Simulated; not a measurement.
Geometry relaxation, with input and output: TiCd

The run: geometry relaxation of TiCd (4 atoms in the cell). Method and program: DFT PBE, scalar-relativistic, plane waves, PAW, no spin polarisation.

The structure derives from an entry of the Crystallography Open Database. Figures and captions count atoms from 1; the log counts them from 0 in places.

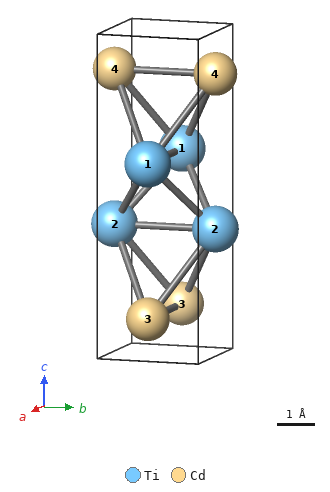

Fig. 1: The input geometry (ball-and-stick view of the cell of the calculation, seen slightly off an axis; atoms are numbered from 1 in the order of the input). An atom can appear more than once, as a periodic image.

## Input
```yaml
crystal:
  lattice:
    - [2.9039997941, 0.0, 0.0]
    - [0.0, 2.9039997941, 0.0]
    - [0.0, 0.0, 8.953999365]
  atoms:
    - { symbol: Ti, position: [0.0, 0.5, 0.608] }
    - { symbol: Ti, position: [0.5, 0.0, 0.392] }
    - { symbol: Cd, position: [0.0, 0.5, 0.13] }
    - { symbol: Cd, position: [0.5, 0.0, 0.87] }
basis:
  ecutwfc: 420
  ecutrho_ratio: 4
kpoints:
  mp_grid: { grid: [12, 12, 4] }
hamiltonian:
  xc: pbe
scf:
  occupations: { method: gaussian, width: 0.05 }
output:
  forces: true
  stress: true
  eigenvalues: true
relax:
  f_tol: 0.02
  max_steps: 40
  cell: { stress_tol: 0.2, fix: [volume] }
```

Run as:
```bash
dft run input.yaml --threads 4 --pin off --max-ram 9216MiB --backend cpu --events-out ev --progress --plain --runs-dir out
```

## Log
```
Engine: dft, aarch64-unknown-linux-gnu
Pseudopotentials: kind: paw
Pseudopotential: Ti, paw, valence charge 12, recommended cutoff 420 eV (normal), Ti.paw
Pseudopotential: Cd, paw, valence charge 20, recommended cutoff 420 eV (normal), Cd.paw
Functional definition: PBE
  parameter kappa = 0.804
  parameter beta = 0.06672455060314922
  exchange = pbe_x(kappa = kappa, mu = beta*pi^2/3)
  correlation = pbe_c(beta = beta)
Crystal: 4 atoms, lattice volume = 75.511 Å³
Basis set: ecut = 420 eV, 1465 PW (Γ), exchange–correlation on 40×40×120 points (8 copies of the dense FFT grid, shifted against one another)
Bands: 39, of which v1, the nominal top of the filled ones, is band 32 counted from 1 (31 counted from 0)
Symmetry: 16 space group operations
Space group: P4/nmm (ITA 129), of the structure as read, at distance tolerance 4.2e-5 Å
k-points: 84 of 576
Non-local potential: Ti, projectors of the file, l = 0: 3, l = 1: 2, l = 2: 3, l = 3: 1
Non-local potential: Cd, projectors of the file, l = 0: 3, l = 1: 2, l = 2: 2, l = 3: 1
PAW form: soft (Blöchl's): semilocal exchange-correlation on the pseudo side does not see the compensation charge
PAW one-centre angular grid: Ti, 590 points (default); XC on 64 Gauss nodes
PAW one-centre angular grid: Cd, 590 points (default); XC on 64 Gauss nodes
Initial density: superposition of atomic densities (neutral atoms: chi_scale 0, normalization atom), corrected by the library's trained network
Initial wavefunctions: pseudopotential atomic-orbital guess
Functional: x = pbe(κ = 0.804, μ = 0.2195149727645171), c = pbe(β = 0.06672455060314922)
SCF iter   1: F=—  HF=-21508.489450 eV  |F-HF|=—  |Δ(HF+E_count)|=         —  Δρ=4.98e-3  dr2=1.39e-2  ethr=1.77e-3  ⟨swp⟩=5.0  Hψ=10289  notcnv=0
preconditioner: auto → Kerker (q_TF=auto, 2.654 Å⁻¹)  [metal: Δε(μ)=0.037 eV  Ē_g=8.011 eV  σ=0.050 eV  W_gap=0.39  n_scr=26 (ndim 8)  ℏωp=24.2 eV  f_vac=0.000  D(μ)=2.33/eV (n_scr^D=18)]
SCF iter   2: F=—  HF=-21508.489452 eV  |F-HF|=—  |Δ(HF+E_count)|=   1.49e-6  Δρ=2.79e-3  dr2=4.37e-3  ethr=2.17e-5  ⟨swp⟩=1.9  Hψ=4162  notcnv=0
SCF iter   3: F=—  HF=-21508.489376 eV  |F-HF|=—  |Δ(HF+E_count)|=   7.56e-5  Δρ=5.96e-4  dr2=3.27e-4  ethr=6.82e-6  ⟨swp⟩=2.0  Hψ=3541  notcnv=0
SCF iter   4: F=—  HF=-21508.489355 eV  |F-HF|=—  |Δ(HF+E_count)|=   2.14e-5  Δρ=1.72e-4  dr2=2.00e-5  ethr=5.11e-7  ⟨swp⟩=2.0  Hψ=4445  notcnv=0
SCF iter   5: F=—  HF=-21508.489272 eV  |F-HF|=—  |Δ(HF+E_count)|=   8.25e-5  Δρ=5.06e-5  dr2=2.01e-6  ethr=3.12e-8  ⟨swp⟩=2.2  Hψ=5605  notcnv=0
SCF iter   6: F=—  HF=-21508.489272 eV  |F-HF|=—  |Δ(HF+E_count)|=   3.57e-8  Δρ=1.25e-5  dr2=4.30e-7  ethr=3.14e-9  ⟨swp⟩=2.4  Hψ=4892  notcnv=0
SCF iter   7: F=-21508.489272 eV  HF=-21508.489272 eV  |F-HF|=2.16e-8  |Δ(HF+E_count)|=   2.65e-8  Δρ=3.30e-6  dr2=2.59e-8  ethr=1.56e-10  ⟨swp⟩=7.2  Hψ=10444  notcnv=0
SCF 1 converged in 7 iterations: F = -21508.489272 eV  dr2 = 2.59e-8
  greatest PAW one-centre occupation: 1.000 electrons in one spin orbital (limit 2), on the Cd atom at site 3 (counted from 0), in its partial waves of l = 0
relax step   1: F+E_penalty+E_count = -21508.48927215 eV  Δ(F+E_penalty+E_count) = +0.000e0 eV  max|allowed force component| = 2.741e-1 eV/Å  Δτ_max = 0.0000 Å  P = +1.321 GPa  Ω = 75.511 Å³  fix = [volume]  reactions: volume +1.321 GPa  (7 SCF iters, dr2 threshold 1.00e-7 eV, accepted)
Basis set: ecut = 420 eV, 1467 PW (Γ), exchange–correlation on 40×40×120 points (8 copies of the dense FFT grid, shifted against one another)
Initial density: handed on by an earlier stage of this run
Initial wavefunctions: those handed on with the density
iter 1 solved again at ethr=3.92e-5 eV; its pass at ethr=3.10e-3 eV (dr2=2.51e-2 eV) is discarded
SCF iter   1: F=—  HF=-21508.495016 eV  |F-HF|=—  |Δ(HF+E_count)|=         —  Δρ=3.23e-3  dr2=2.83e-2  ethr=3.92e-5  ⟨swp⟩=1.0  Hψ=14010  notcnv=0
preconditioner: auto → Kerker (q_TF=auto, 2.654 Å⁻¹)  [metal: Δε(μ)=0.039 eV  Ē_g=8.065 eV  σ=0.050 eV  W_gap=0.37  n_scr=26 (ndim 8)  ℏωp=24.2 eV  f_vac=0.000  D(μ)=2.23/eV (n_scr^D=18)]
SCF iter   2: F=—  HF=-21508.493009 eV  |F-HF|=—  |Δ(HF+E_count)|=   2.01e-3  Δρ=1.97e-3  dr2=1.29e-2  ethr=3.92e-5  ⟨swp⟩=1.0  Hψ=3276  notcnv=0
SCF iter   3: F=—  HF=-21508.491507 eV  |F-HF|=—  |Δ(HF+E_count)|=   1.50e-3  Δρ=3.45e-4  dr2=3.00e-4  ethr=2.01e-5  ⟨swp⟩=2.0  Hψ=3581  notcnv=0
SCF iter   4: F=—  HF=-21508.491384 eV  |F-HF|=—  |Δ(HF+E_count)|=   1.23e-4  Δρ=1.22e-4  dr2=1.41e-5  ethr=4.68e-7  ⟨swp⟩=2.3  Hψ=3932  notcnv=0
SCF iter   5: F=—  HF=-21508.491384 eV  |F-HF|=—  |Δ(HF+E_count)|=   9.42e-9  Δρ=4.55e-5  dr2=4.79e-6  ethr=2.20e-8  ⟨swp⟩=2.7  Hψ=5363  notcnv=0
SCF iter   6: F=-21508.491383 eV  HF=-21508.491384 eV  |F-HF|=2.00e-7  |Δ(HF+E_count)|=   2.98e-7  Δρ=1.48e-5  dr2=2.79e-7  ethr=6.25e-10  ⟨swp⟩=3.2  Hψ=11326  notcnv=0
SCF 2 converged in 6 iterations: F = -21508.491383 eV  dr2 = 2.79e-7
relax step   2: F+E_penalty+E_count = -21508.49138335 eV  Δ(F+E_penalty+E_count) = -2.111e-3 eV  max|allowed force component| = 2.531e-1 eV/Å  Δτ_max = 0.0819 Å  P = +1.563 GPa  Ω = 75.511 Å³  energy of the carried Pulay correction = +6.930e-18 eV  fix = [volume]  reactions: volume +1.563 GPa  (6 SCF iters, dr2 threshold 4.00e-7 eV, accepted)
iter 1 solved again at ethr=1.03e-5 eV; its pass at ethr=3.10e-3 eV (dr2=6.62e-3 eV) is discarded
SCF iter   1: F=—  HF=-21508.503527 eV  |F-HF|=—  |Δ(HF+E_count)|=         —  Δρ=1.53e-3  dr2=4.85e-3  ethr=1.03e-5  ⟨swp⟩=1.6  Hψ=11939  notcnv=0
preconditioner: auto → Kerker (q_TF=auto, 2.654 Å⁻¹)  [metal: Δε(μ)=0.035 eV  Ē_g=8.050 eV  σ=0.050 eV  W_gap=0.37  n_scr=26 (ndim 8)  ℏωp=24.2 eV  f_vac=0.000  D(μ)=2.13/eV (n_scr^D=10)]
SCF iter   2: F=—  HF=-21508.503148 eV  |F-HF|=—  |Δ(HF+E_count)|=   3.79e-4  Δρ=9.55e-4  dr2=2.33e-3  ethr=7.57e-6  ⟨swp⟩=1.0  Hψ=3276  notcnv=0
SCF iter   3: F=—  HF=-21508.502841 eV  |F-HF|=—  |Δ(HF+E_count)|=   3.08e-4  Δρ=1.53e-4  dr2=3.23e-5  ethr=3.65e-6  ⟨swp⟩=2.0  Hψ=3612  notcnv=0
SCF iter   4: F=—  HF=-21508.502729 eV  |F-HF|=—  |Δ(HF+E_count)|=   1.11e-4  Δρ=4.54e-5  dr2=2.35e-6  ethr=5.04e-8  ⟨swp⟩=2.8  Hψ=4911  notcnv=0
iter 5 did not close the SCF: its close was put off for the readings that it lacked (scf_convergence_deferred on its scf_iter line)
SCF iter   5: F=-21508.502729 eV  HF=-21508.502729 eV  |F-HF|=2.65e-7  |Δ(HF+E_count)|=   1.14e-7  Δρ=1.57e-5  dr2=3.72e-7  ethr=3.68e-9  ⟨swp⟩=2.0  Hψ=4588  notcnv=0
SCF iter   6: F=-21508.502729 eV  HF=-21508.502729 eV  |F-HF|=2.85e-8  |Δ(HF+E_count)|=   2.62e-8  Δρ=6.20e-6  dr2=4.08e-8  ethr=5.81e-10  ⟨swp⟩=2.3  Hψ=11156  notcnv=0
SCF 3 converged in 6 iterations: F = -21508.502729 eV  dr2 = 4.08e-8
relax step   3: F+E_penalty+E_count = -21508.50272914 eV  Δ(F+E_penalty+E_count) = -1.135e-2 eV  max|allowed force component| = 1.503e-2 eV/Å  Δτ_max = 0.0375 Å  P = +1.401 GPa  Ω = 75.511 Å³  energy of the carried Pulay correction = -1.039e-17 eV  fix = [volume]  reactions: volume +1.401 GPa  (6 SCF iters, dr2 threshold 4.00e-7 eV, accepted)
Basis set: ecut = 420 eV, 1467 PW (Γ), exchange–correlation on 40×40×128 points (8 copies of the dense FFT grid, shifted against one another)
Initial wavefunctions: pseudopotential atomic-orbital guess (no wavefunctions were taken with the density)
iter 1 solved again at ethr=1.30e-8 eV; its pass at ethr=3.10e-3 eV (dr2=8.29e-6 eV) is discarded
SCF iter   1: F=—  HF=-21508.502773 eV  |F-HF|=—  |Δ(HF+E_count)|=         —  Δρ=6.35e-5  dr2=1.25e-7  ethr=1.30e-8  ⟨swp⟩=3.1  Hψ=17911  notcnv=0
preconditioner: auto → Kerker (q_TF=auto, 2.654 Å⁻¹)  [metal: Δε(μ)=0.034 eV  Ē_g=8.057 eV  σ=0.050 eV  W_gap=0.36  n_scr=26 (ndim 8)  ℏωp=24.2 eV  f_vac=0.000  D(μ)=2.19/eV (n_scr^D=18)]
SCF iter   2: F=—  HF=-21508.502716 eV  |F-HF|=—  |Δ(HF+E_count)|=   5.77e-5  Δρ=3.24e-5  dr2=3.85e-8  ethr=1.95e-10  ⟨swp⟩=2.1  Hψ=4824  notcnv=0
SCF iter   3: F=—  HF=-21508.502718 eV  |F-HF|=—  |Δ(HF+E_count)|=   2.83e-6  Δρ=1.29e-6  dr2=3.93e-9  ethr=6.02e-11  ⟨swp⟩=2.3  Hψ=3991  notcnv=0
SCF iter   4: F=—  HF=-21508.502718 eV  |F-HF|=—  |Δ(HF+E_count)|=   1.75e-9  Δρ=9.41e-7  dr2=1.22e-9  ethr=6.15e-12  ⟨swp⟩=1.0  Hψ=3278  notcnv=0
iter 5 did not close the SCF: its close was put off for the readings that it lacked (scf_convergence_deferred on its scf_iter line)
SCF iter   5: F=-21508.502718 eV  HF=-21508.502718 eV  |F-HF|=1.82e-11  |Δ(HF+E_count)|=   1.40e-9  Δρ=1.88e-7  dr2=2.86e-11  ethr=1.91e-12  ⟨swp⟩=2.0  Hψ=3696  notcnv=0
SCF iter   6: F=-21508.502718 eV  HF=-21508.502718 eV  |F-HF|=3.64e-12  |Δ(HF+E_count)|=  3.64e-12  Δρ=5.26e-8  dr2=4.56e-12  ethr=1.00e-12  ⟨swp⟩=2.0  Hψ=9196  notcnv=0
SCF 4 converged in 6 iterations: F = -21508.502718 eV  dr2 = 4.56e-12
relax step   4: F+E_penalty+E_count = -21508.50271839 eV  Δ(F+E_penalty+E_count) = +1.075e-5 eV  max|allowed force component| = 1.503e-2 eV/Å  Δτ_max = 0.0000 Å  P = +1.401 GPa  Ω = 75.511 Å³  fix = [volume]  reactions: volume +1.401 GPa  stress off target by 1.37e-1 GPa on what of the cell is left free  SCF on the basis re-selected at this cell (its energy is not comparable with the rows above)  (6 SCF iters)
```

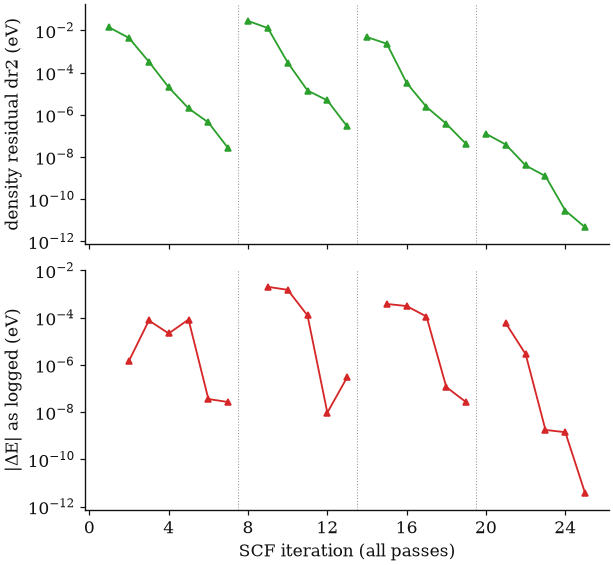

Fig. 2: Convergence of the self-consistent field: density residual dr2 and size of the energy change against the SCF iteration. The dotted lines part the SCF passes of the relaxation: geometry steps, rejected trials and re-solves on a re-selected basis. The passes take 7, 6, 6 and 6 iterations.

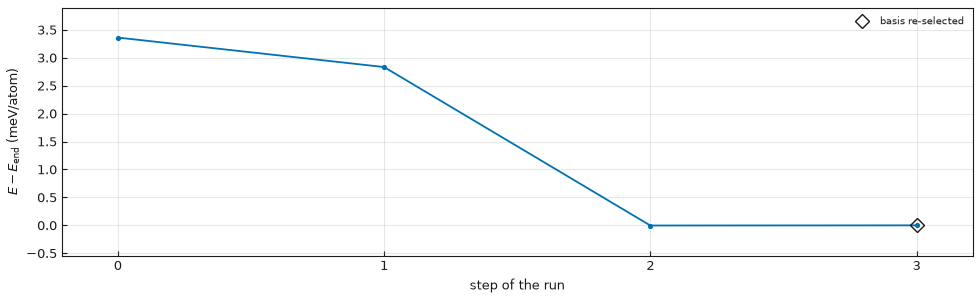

Fig. 3: Progress of the relaxation, step by step (the first geometry is step 0 here and step 1 in the log).

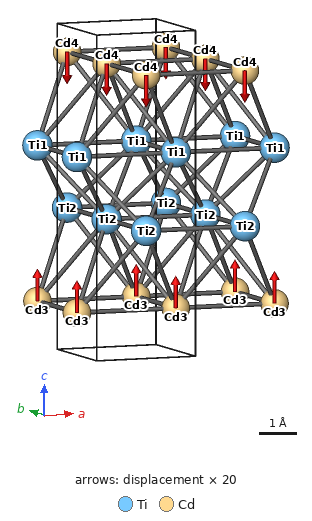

Fig. 4: The starting structure with the displacements (without the part carried along by the change of the cell) as red arrows, magnified 20 times (ball-and-stick view of the cell of the calculation, repeated 2 × 2 × 1, seen slightly off an axis). The largest moves relative to the cell, 0.045 Å, are those of Cd3 and Cd4. By element the largest moves are Cd 0.045 Å, Ti 0.003 Å. The drawn cell changes at constant volume: a = b 2.904 → 2.894 Å (−0.4 %), c 8.954 → 9.018 Å (+0.7 %). Among the contacts that change: Cd3–Cd4 3.104 → 3.180 Å, Ti1–Cd4 3.118 → 3.090 Å, Ti1–Ti1 2.904 → 2.894 Å, Cd3–Cd3 2.904 → 2.894 Å. The space group stays P4/nmm (No. 129). After 2 geometry steps the energy has fallen by 3.4 meV per atom. Largest force component: 0.27 eV/Å at the start, 0.015 eV/Å at the end. Pressure: 1.32 GPa at the start and 1.40 GPa at the end. A last SCF at the same geometry on a re-selected plane-wave basis shifts the energy by +0.0 meV per atom. (Atoms are counted from 1 in the order of the input.)

```
basis re-selected at this cell: Δ(F+E_penalty+E_count) = +1.075e-5 eV, ΔP = +0.000 GPa vs the last step (what re-selecting the basis moved, of the pressure what is left beyond the Pulay correction that the steps carried, after the strain that the cell walked since its last selection, with what the two solves' SCF thresholds leave and, on support functions, any second-order correction that the steps lacked; it is no measure of the basis error at this ecutwfc). The dense FFT grid was sized anew with the basis: this SCF ran on 20×20×64 points, the steps before it on 20×20×60, so part of this shift can come from that change (see relax.cell in the input reference). This SCF's stress stands 1.37e-1 GPa from its target on what of the cell is left free (relax.cell.stress_tol is 2.00e-1 GPa) and its largest allowed force component is 1.50e-2 eV/Å (relax.f_tol is 2.00e-2 eV/Å): within both
SCF converged after 6 iterations
Free energy (F): -21508.502718 eV
Harris-Foulkes:  -21508.502718 eV  (|F-HF|=3.64e-12)
Internal energy: -21508.499981 eV  (E = F + TS)
E sigma→0 (E₀):  -21508.501349 eV
Entropy (-TS):   -0.002738 eV (-0.684 meV/atom)
Fermi energy:    14.588249 eV
--- Per-component energies (eV) ---
  E_band       = -1076.534652
  E_kinetic    = 1554.048751
  E_local      = -7915.621217  (includes V_loc(G=0)·N_el)
  E_nonlocal   = 79.490237
  E_hartree    = 3655.204046
  E_xc         = -550.395806
  E_vxc        = -689.922674  (∫ρ·V_xc dr)
  E_paw        = -10257.364687  (= ΣΔE_a)
  E_vpaw       = -1414.938114  (= ΣTr[D̂ρ^β])
  E_aug_tail   = 0.000257  (compensation charges beyond the density's cutoff)
  E_ewald      = -8073.861560
  E_smearing   = -0.002738  (= −TS)
  E_closure    = 0.000000  (closes the sum)
  Σ components = -21508.502718   (vs F -21508.502718, Δ=0.00e0)
--- Forces (eV/Å), atoms counted from 1 ---
  atom   1  Ti     0.00000000     0.00000000    -0.00040699
  atom   2  Ti     0.00000000     0.00000000     0.00040699
  atom   3  Cd     0.00000000     0.00000000    -0.01502810
  atom   4  Cd     0.00000000     0.00000000     0.01502810
  max |Σ_I F_I| component: 1.73e-18 eV/Å
--- Stress (GPa, compression-positive) ---
        1.332256       0.000000       0.000000
        0.000000       1.332256       0.000000
        0.000000       0.000000       1.538440
  P = ⅓ Tr σ = 1.4010 GPa (14.010 kbar)
--- Band table (eV; the first three rows and the last of 84) ---
  k-point 0: bands = ["-88.3653", "-88.3639", "-49.3972", "-49.3972", "-49.3928", "-49.3928", "-49.3909", "-49.3743", "-42.3398", "-42.2314", "-18.7079", "-18.4395", "-18.4395", "-18.3405", "-18.2839", "-18.2839", "4.6563", "4.8704", "4.9567", "5.3448", "5.8862", "5.8862", "6.2213", "6.2616", "6.2616", "6.2995", "6.3871", "8.6470", "9.6953", "12.6246", "13.0987", "14.2162", "14.5810", "15.7898", "15.7898", "16.5833", "17.0505", "17.3484", "17.3484"]
  k-point 1: bands = ["-88.3653", "-88.3639", "-49.3972", "-49.3972", "-49.3928", "-49.3928", "-49.3909", "-49.3743", "-42.3398", "-42.2314", "-18.7079", "-18.4395", "-18.4395", "-18.3405", "-18.2839", "-18.2839", "4.6564", "4.8703", "4.9576", "5.3439", "5.8862", "5.8862", "6.2615", "6.2615", "6.2776", "6.2995", "6.3871", "8.2298", "10.3689", "12.3857", "13.0991", "13.9166", "14.5805", "15.7944", "15.7944", "16.5319", "17.0505", "17.3384", "17.3384"]
  k-point 2: bands = ["-88.3653", "-88.3639", "-49.3972", "-49.3972", "-49.3928", "-49.3928", "-49.3909", "-49.3743", "-42.3398", "-42.2314", "-18.7079", "-18.4395", "-18.4395", "-18.3405", "-18.2839", "-18.2839", "4.6565", "4.8702", "4.9585", "5.3430", "5.8863", "5.8863", "6.2614", "6.2614", "6.2995", "6.3431", "6.3870", "7.9488", "11.2363", "11.7656", "13.0995", "13.6899", "14.5800", "15.7990", "15.7990", "16.5023", "17.0505", "17.3283", "17.3283"]
  k-point 83: bands = ["-88.3581", "-88.3581", "-49.4456", "-49.4456", "-49.4389", "-49.4389", "-49.3742", "-49.3742", "-42.2001", "-42.2001", "-18.8115", "-18.8115", "-18.5580", "-18.5580", "-18.4416", "-18.4416", "4.8703", "4.8703", "5.0959", "5.0959", "5.7985", "5.7985", "6.1589", "6.1589", "6.7900", "6.7900", "12.4285", "12.4285", "13.3872", "13.3872", "14.4033", "14.4033", "16.6345", "16.6345", "17.1972", "17.1972", "17.6249", "17.6249", "18.1970"]
--- Relaxed structure (3 steps of the walk, 3 accepted, 1 SCFs on fresh bases) ---
  F+E_penalty+E_count = -21508.50271839 eV   max|allowed force component| = 1.503e-2 eV/Å   (the final SCF, on the basis selected at the relaxed cell)
  cell:  # Å, volume = 75.5110 Å³
    - [2.8936021084693624, 6.616124422876163e-35, 0.0]
    - [6.616124422876163e-35, 2.8936021084693624, 0.0]
    - [0.0, 0.0, 9.018464442373448]
  atoms:
    - { symbol: Ti, position: [-1.5543728055106556e-35, 0.49999999999999994, 0.6083454754295698] }
    - { symbol: Ti, position: [0.49999999999999994, 6.217491222042622e-36, 0.3916545245704301] }
    - { symbol: Cd, position: [9.326236833063932e-36, 0.49999999999999994, 0.13496584542333143] }
    - { symbol: Cd, position: [0.49999999999999994, 2.0724970740142073e-36, 0.8650341545766685] }
```

## Trajectory as extended XYZ (Å, eV, eV/Å), 4 frames, from step=1 to step=4
```
4
Lattice="2.9040 0.0000 0.0000 0.0000 2.9040 0.0000 0.0000 0.0000 8.9540" Properties=species:S:1:pos:R:3:forces:R:3 step=1 energy=-21508.48927 pressure_GPa=1.32
Ti    0.0000    1.4520    5.4440    0.0000   0.0000   0.1443
Ti    1.4520    0.0000    3.5100    0.0000   0.0000  -0.1443
Cd    0.0000    1.4520    1.1640    0.0000   0.0000   0.2741
Cd    1.4520    0.0000    7.7900    0.0000   0.0000  -0.2741
4
Lattice="2.8944 0.0000 0.0000 0.0000 2.8944 0.0000 0.0000 0.0000 9.0133" Properties=species:S:1:pos:R:3:forces:R:3 step=2 energy=-21508.49138 pressure_GPa=1.56
Ti    0.0000    1.4472    5.4897    0.0000   0.0000  -0.1630
Ti    1.4472    0.0000    3.5235    0.0000   0.0000   0.1630
Cd    0.0000    1.4472    1.2542    0.0000   0.0000  -0.2531
Cd    1.4472    0.0000    7.7591    0.0000   0.0000   0.2531
4
Lattice="2.8936 0.0000 0.0000 0.0000 2.8936 0.0000 0.0000 0.0000 9.0185" Properties=species:S:1:pos:R:3:forces:R:3 step=3 energy=-21508.50273 pressure_GPa=1.40
Ti    0.0000    1.4468    5.4863    0.0000   0.0000  -0.0004
Ti    1.4468    0.0000    3.5321    0.0000   0.0000   0.0004
Cd    0.0000    1.4468    1.2172    0.0000   0.0000  -0.0150
Cd    1.4468    0.0000    7.8013    0.0000   0.0000   0.0150
4
Lattice="2.8936 0.0000 0.0000 0.0000 2.8936 0.0000 0.0000 0.0000 9.0185" Properties=species:S:1:pos:R:3:forces:R:3 step=4 energy=-21508.50272 pressure_GPa=1.40
Ti    0.0000    1.4468    5.4863    0.0000   0.0000  -0.0004
Ti    1.4468    0.0000    3.5321    0.0000   0.0000   0.0004
Cd    0.0000    1.4468    1.2172    0.0000   0.0000  -0.0150
Cd    1.4468    0.0000    7.8013    0.0000   0.0000   0.0150
```

## Summary

```csv
quantity,value
outcome,converged
space group (tolerance 0.01 Å),P4/nmm (129)
electrons treated,64
free energy,−21508.5027 eV
Fermi energy,14.588 eV
gap on the k-point mesh,none (metallic)
pressure,1.40 GPa
final volume,75.51 Å³
largest force (length of the vector) at the end,0.015 eV/Å
final cell,"a = 2.894 Å, b = 2.894 Å, c = 9.018 Å, α = 90.00°, β = 90.00°, γ = 90.00°"
hardware,"4 threads of Arm Neoverse V1, 24 GiB of memory available, shared host"
wall time,14 s (CPU time 54 s)
peak memory,0.53 GiB
```
